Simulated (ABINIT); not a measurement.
## Run report: TiSi, phonon calculation (part 1 of 2)

TiSi (Cmmm, 2 atoms in the cell), computed with Kohn-Sham DFT of a periodic cell, PBEsol, PseudoDojo NC SR PBEsol v0.4.1 standard, no spin polarisation (ABINIT 10.8.3).

The structure derives from a Materials Project entry.

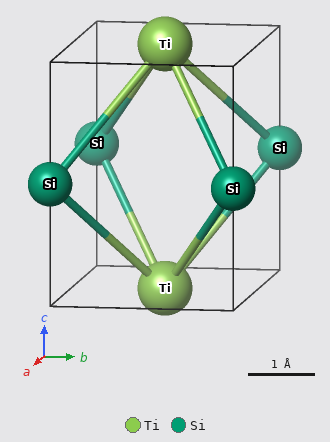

Figure 1. The input geometry (ball-and-stick view of the cell of the calculation, seen slightly off an axis). An atom can appear more than once, as a periodic image.

## The input
```
# Datasets
ndtset 2

# Pseudopotentials
pp_dirpath "./"
pseudos "Ti.upf, Si.upf"

# Structure
acell 5.2719071033 5.2719071033 7.1883934562
rprim
     0.6510128017    -0.7590667507     0.0000000000
     0.6510128017     0.7590667507     0.0000000000
     0.0000000000     0.0000000000     1.0000000000
ntypat 2
znucl 22 14
natom 2
typat 1 2
chkprim 0
chksymtnons 0
tolsym 1.0e-6
xred
            1/2            1/2            0.0
            0.0            0.0            1/2

# Plane-wave basis
ecut 38.0

# k points
ngkpt 8 8 6
nshiftk 1
shiftk 0.0 0.0 0.0

# Exchange and correlation
ixc -116133

# Bands and occupations
nband 16
occopt 3
tsmear 0.00183747

# SCF cycle
nstep 80

# Output
prteig 0
prtebands 0
prtwf 0
prtden 0
prtpot 0

# Dataset 1: ground state
kptopt1 1
tolvrs1 1.0e-15
prtwf1 1
tolwfr1 1.0e-14
nbdbuf1 4
nline1 6

# Dataset 2: response at q = 0 to atomic displacements
rfphon2 1
rfatpol2 1 2
rfdir2 1 1 1
getwfk2 1
kptopt2 2
nqpt2 1
qpt2 0.0 0.0 0.0
tolvrs2 1.0e-9
```

## File mrgddb.in
```
merged_DDB
TiSi
2
runo_DS1_DDB
runo_DS2_DDB
```

## File anaddb.abi
```
ddb_filepath "merged_DDB"
output_file "anaddb.abo"
outdata_prefix "ana"
asr 1
chneut 0
dipdip 0
dieflag 0
enunit 0
eivec 1
nph1l 1
qph1l 0.0 0.0 0.0 1.0
```

Run as:
```bash
mpirun --bind-to none -np 4 abinit run.abi > log 2>&1
mrgddb < mrgddb.in > mrgddb.log 2>&1
anaddb anaddb.abi > anaddb.log 2>&1
```

## What the program printed
```
.Version 10.8.3 of ABINIT
 DATASET    1 : space group Cm m m (# 65); Bravais oC (1-face-center ortho.)
================================================================================
 Values of the parameters that define the memory need for DATASET  1.
     intxc =       0    ionmov =       0      iscf =       7    lmnmax =       6
     lnmax =       6     mgfft =      40  mpssoang =       3    mqgrid =    3001
     natom =       2  nloc_mem =       1    nspden =       1   nspinor =       1
    nsppol =       1      nsym =       8    n1xccc =    2501    ntypat =       2
    occopt =       3   xclevel =       2
       mpw =        2229          nfft =       36000          nkpt =          84
================================================================================
================================================================================

 DATASET    2 : space group Cm m m (# 65); Bravais oC (1-face-center ortho.)
================================================================================
 Values of the parameters that define the memory need for DATASET  2 (RF).
     intxc =       0      iscf =       7    lmnmax =       6     lnmax =       6
     mgfft =      40  mpssoang =       3    mqgrid =    3001     natom =       2
  nloc_mem =       1    nspden =       1   nspinor =       1    nsppol =       1
      nsym =       8    n1xccc =    2501    ntypat =       2    occopt =       3
   xclevel =       2
      nfft =       36000          nkpt =         196
================================================================================
================================================================================

--------------------------------------------------------------------------------
------------- Echo of variables that govern the present computation ------------
--------------------------------------------------------------------------------
 -outvars: echo values of preprocessed input variables --------
            acell      5.2719071033E+00  5.2719071033E+00  7.1883934562E+00 Bohr
              amu      4.78800000E+01  2.80855000E+01
          chkprim           0
      chksymtnons           0
             ecut      3.80000000E+01 Hartree
           getwfk1          0
           getwfk2          1
                       outvar_i_n : Printing only first  50 k-points.
              ixc     -116133
           jdtset        1    2
                       outvar_i_n : Printing only first  50 k-points.
           kptopt1          1
           kptopt2          2
         kptrlatt        8    0    0      0    8    0      0    0    6
          kptrlen      4.21752568E+01
            natom           2
            nband1         16
            nband2         16
           nbdbuf1          4
           nbdbuf2          2
           ndtset           2
            ngfft          30      30      40
             nkpt1         84
             nkpt2        196
            nline1          6
            nline2          4
             nqpt1          0
             nqpt2          1
            nstep          80
             nsym           8
           ntypat           2
                       prtocc : prtvol=0, do not print more k-points.
                       prtocc : prtvol=0, do not print more k-points.
           occopt           3
        optdriver1          0
        optdriver2          1
           prtden           0
        prtebands           0
           prteig           0
            prtwf1          1
            prtwf2          0
           rfphon1          0
           rfphon2          1
            rprim      6.5101280170E-01 -7.5906675070E-01  0.0000000000E+00
                       6.5101280170E-01  7.5906675070E-01  0.0000000000E+00
                       0.0000000000E+00  0.0000000000E+00  1.0000000000E+00
          spgroup          65
           tolsym      1.00000000E-06
           tolvrs1     1.00000000E-15
           tolvrs2     1.00000000E-09
           tolwfr1     1.00000000E-14
           tolwfr2     0.00000000E+00
           tsmear      1.83747000E-03 Hartree
            typat      1  2
                       outvars : Printing only first  50 k-points.
           xangst      1.8161779988E+00  0.0000000000E+00  0.0000000000E+00
                       0.0000000000E+00  0.0000000000E+00  1.9019669987E+00
            xcart      3.4320790136E+00  0.0000000000E+00  0.0000000000E+00
                       0.0000000000E+00  0.0000000000E+00  3.5941967281E+00
             xred      5.0000000000E-01  5.0000000000E-01  0.0000000000E+00
                       0.0000000000E+00  0.0000000000E+00  5.0000000000E-01
            znucl       22.00000   14.00000

================================================================================

 chkinp: Checking input parameters for consistency, jdtset=   1.

 chkinp: Checking input parameters for consistency, jdtset=   2.

================================================================================
== DATASET  1 ==================================================================

--- !DatasetInfo
iteration_state: {dtset: 1, }
dimensions: {natom: 2, nkpt: 84, mband: 16, nsppol: 1, nspinor: 1, nspden: 1, mpw: 2229, }
cutoff_energies: {ecut:  38.0, pawecutdg:  -1.0, }
electrons: {nelect:   1.60000000E+01, charge:   0.00000000E+00, occopt:   3.00000000E+00, tsmear:   1.83747000E-03, }
meta: {optdriver: 0, ionmov: 0, optcell: 0, iscf: 7, paral_kgb: 0, }
...

 Real(R)+Recip(G) space primitive vectors, cartesian coordinates (Bohr,Bohr^-1):
 R(1)=  3.4320790 -4.0017294  0.0000000  G(1)=  0.1456843 -0.1249460  0.0000000
 R(2)=  3.4320790  4.0017294  0.0000000  G(2)=  0.1456843  0.1249460  0.0000000
 R(3)=  0.0000000  0.0000000  7.1883935  G(3)=  0.0000000  0.0000000  0.1391131
 Unit cell volume ucvol=  1.9745441E+02 bohr^3
 Angles (23,13,12)=  9.00000000E+01  9.00000000E+01  9.87639873E+01 degrees

 getcut: wavevector=  0.0000  0.0000  0.0000  ngfft=  30  30  40
         ecut(hartree)=     38.000   => boxcut(ratio)=   2.00526

--- Pseudopotential description ------------------------------------------------
- pspini: atom type   1  psp file is ./Ti.upf
  22.00000  12.00000  180301                  znucl, zion, pspdat
12 -116133 2 -1 1586                          pspcod,pspxc,lmax,lloc,mmax
     nproj     2     2     2

- pspini: atom type   2  psp file is ./Si.upf
  14.00000   4.00000  180301                  znucl, zion, pspdat
12 -116133 2 -1 1510                          pspcod,pspxc,lmax,lloc,mmax
     nproj     2     2     2

   3.62142215E+02                                ecore*ucvol(ha*bohr**3)
--------------------------------------------------------------------------------

================================================================================

--- !BeginCycle
iteration_state: {dtset: 1, }
solver: {iscf: 7, nstep: 80, nline: 6, wfoptalg: 0, }
tolerances: {tolwfr: 1.00E-14, tolvrs: 1.00E-15, }
...

     iter   Etot(hartree)      deltaE(h)  residm     vres2
 ETOT  1  -63.536803184590    -6.354E+01 8.002E-02 2.750E+01
 ETOT  2  -63.567643253235    -3.084E-02 5.112E-06 3.993E+01
 ETOT  3  -63.576470421593    -8.827E-03 2.173E-04 5.437E+00
 ETOT  4  -63.577472467652    -1.002E-03 1.384E-05 1.846E-02
 ETOT  5  -63.577478171599    -5.704E-06 2.896E-07 1.116E-03
 ETOT  6  -63.577478442715    -2.711E-07 7.548E-09 1.760E-06
 ETOT  7  -63.577478443086    -3.716E-10 1.805E-11 6.762E-08
 ETOT  8  -63.577478443102    -1.580E-11 3.177E-13 2.054E-10
 ETOT  9  -63.577478443102    -4.334E-13 9.996E-15 2.181E-12
 ETOT 10  -63.577478443101     1.116E-12 9.335E-15 4.145E-14
 ETOT 11  -63.577478443101     4.974E-14 9.307E-15 1.082E-15
 ETOT 12  -63.577478443103    -1.407E-12 9.310E-15 1.790E-17

 At SCF step   12  max residual=  9.31E-15 < tolwfr=  1.00E-14 AND vres2   =  1.79E-17 < tolvrs=  1.00E-15 =>converged.

 Cartesian components of stress tensor (hartree/bohr^3)
  sigma(1 1)=  1.18840928E-04  sigma(3 2)=  0.00000000E+00
  sigma(2 2)=  1.92376018E-04  sigma(3 1)=  0.00000000E+00
  sigma(3 3)=  1.27267281E-04  sigma(2 1)=  0.00000000E+00

--- !ResultsGS
iteration_state: {dtset: 1, }
comment   : Summary of ground state results
lattice_vectors:
- [  3.4320790,  -4.0017294,   0.0000000, ]
- [  3.4320790,   4.0017294,   0.0000000, ]
- [  0.0000000,   0.0000000,   7.1883935, ]
lattice_lengths: [   5.27191,    5.27191,    7.18839, ]
lattice_angles: [ 90.000,  90.000,  98.764, ] # degrees, (23, 13, 12)
lattice_volume:   1.9745441E+02
convergence: {deltae: -1.407E-12, res2:  1.790E-17, residm:  9.310E-15, diffor: null, }
etotal    :  -6.35774784E+01
entropy   :   0.00000000E+00
fermie    :   3.73673569E-01
cartesian_stress_tensor: # hartree/bohr^3
- [  1.18840928E-04,   0.00000000E+00,   0.00000000E+00, ]
- [  0.00000000E+00,   1.92376018E-04,   0.00000000E+00, ]
- [  0.00000000E+00,   0.00000000E+00,   1.27267281E-04, ]
pressure_GPa:  -4.3002E+00
xred      :
- [  5.0000E-01,   5.0000E-01,   0.0000E+00, Ti]
- [  0.0000E+00,   0.0000E+00,   5.0000E-01, Si]
cartesian_forces: # hartree/bohr
- [ -0.00000000E+00,  -0.00000000E+00,  -0.00000000E+00, ]
- [ -0.00000000E+00,  -0.00000000E+00,  -0.00000000E+00, ]
force_length_stats: {min:   0.00000000E+00, max:   0.00000000E+00, mean:   0.00000000E+00, }
...

 Integrated electronic density in atomic spheres:
 ------------------------------------------------
 Atom  Sphere_radius  Integrated_density
    1        2.00000          9.58718265
    2        2.00000          1.73632194
================================================================================

 ----iterations are completed or convergence reached----

 Mean square residual over all n,k,spin=   22.326E-16; max=  93.099E-16
 reduced coordinates (array xred) for    2 atoms
       0.500000000000      0.500000000000      0.000000000000
       0.000000000000      0.000000000000      0.500000000000
 rms dE/dt=  0.0000E+00; max dE/dt=  0.0000E+00; dE/dt below (all hartree)
    1       0.000000000000      0.000000000000      0.000000000000
    2       0.000000000000      0.000000000000      0.000000000000

 cartesian coordinates (angstrom) at end:
    1      1.81617799879481     0.00000000000000     0.00000000000000
    2      0.00000000000000     0.00000000000000     1.90196699872233

 cartesian forces (hartree/bohr) at end:
    1     -0.00000000000000    -0.00000000000000    -0.00000000000000
    2     -0.00000000000000    -0.00000000000000    -0.00000000000000
 frms,max,avg= 0.0000000E+00 0.0000000E+00   0.000E+00  0.000E+00  0.000E+00 h/b

 cartesian forces (eV/Angstrom) at end:
    1     -0.00000000000000    -0.00000000000000    -0.00000000000000
    2     -0.00000000000000    -0.00000000000000    -0.00000000000000
 frms,max,avg= 0.0000000E+00 0.0000000E+00   0.000E+00  0.000E+00  0.000E+00 e/A
 length scales=  5.271907103300  5.271907103300  7.188393456200 bohr
              =  2.789773095171  2.789773095171  3.803933997445 angstroms
 Fermi (or HOMO) energy (hartree) =   0.37367   Average Vxc (hartree)=  -0.43351
 Eigenvalues (hartree) for nkpt=  84  k points:
 kpt#   1, nband= 16, wtk=  0.00260, kpt=  0.0000  0.0000  0.0000 (reduced coord)
  -1.70161   -0.83873   -0.82321   -0.81983   -0.05659    0.28461    0.31290    0.33231
   0.43484    0.45876    0.47980    0.56379    0.59247    0.60701    0.68523    0.83056
      occupation numbers for kpt#   1
   2.00000    2.00000    2.00000    2.00000    2.00000    2.00000    2.00000    2.00000
   0.00000    0.00000    0.00000    0.00000    0.00000    0.00000    0.00000    0.00000
 prteigrs : prtvol=0 or 1, do not print more k-points.

--- !EnergyTerms
iteration_state     : {dtset: 1, }
comment             : Components of total free energy in Hartree
kinetic             :  2.51936811836701E+01
hartree             :  1.49626126980616E+01
xc                  : -1.02680975845680E+01
Ewald energy        : -4.50376708455196E+01
psp_core            :  1.83405486123636E+00
local_psp           : -5.12709295990927E+01
non_local_psp       :  1.00928364111361E+00
internal            : -6.35770656450986E+01
'-kT*entropy'       : -4.12798004079864E-04
total_energy        : -6.35774784431027E+01
total_energy_eV     : -1.73003132246080E+03
band_energy         : -6.56596479384999E+00
...

 Cartesian components of stress tensor (hartree/bohr^3)
  sigma(1 1)=  1.18840928E-04  sigma(3 2)=  0.00000000E+00
  sigma(2 2)=  1.92376018E-04  sigma(3 1)=  0.00000000E+00
  sigma(3 3)=  1.27267281E-04  sigma(2 1)=  0.00000000E+00

-Cartesian components of stress tensor (GPa)         [Pressure= -4.3002E+00 GPa]
- sigma(1 1)=  3.49642082E+00  sigma(3 2)=  0.00000000E+00
- sigma(2 2)=  5.65989785E+00  sigma(3 1)=  0.00000000E+00
- sigma(3 3)=  3.74433267E+00  sigma(2 1)=  0.00000000E+00

================================================================================
== DATASET  2 ==================================================================

--- !DatasetInfo
iteration_state: {dtset: 2, }
dimensions: {natom: 2, nkpt: 196, mband: 16, nsppol: 1, nspinor: 1, nspden: 1, mpw: 2229, }
cutoff_energies: {ecut:  38.0, pawecutdg:  -1.0, }
electrons: {nelect:   1.60000000E+01, charge:   0.00000000E+00, occopt:   3.00000000E+00, tsmear:   1.83747000E-03, }
meta: {optdriver: 1, rfphon: 1, }
...

 mkfilename : getwfk/=0, take file _WFK from output of DATASET   1.
```

Time and hardware: the PBEsol phonon run behind this took 2 min of wall time on 4 MPI ranks of Intel Xeon Platinum 8488C (Sapphire Rapids). The host was shared, so the time is rough.
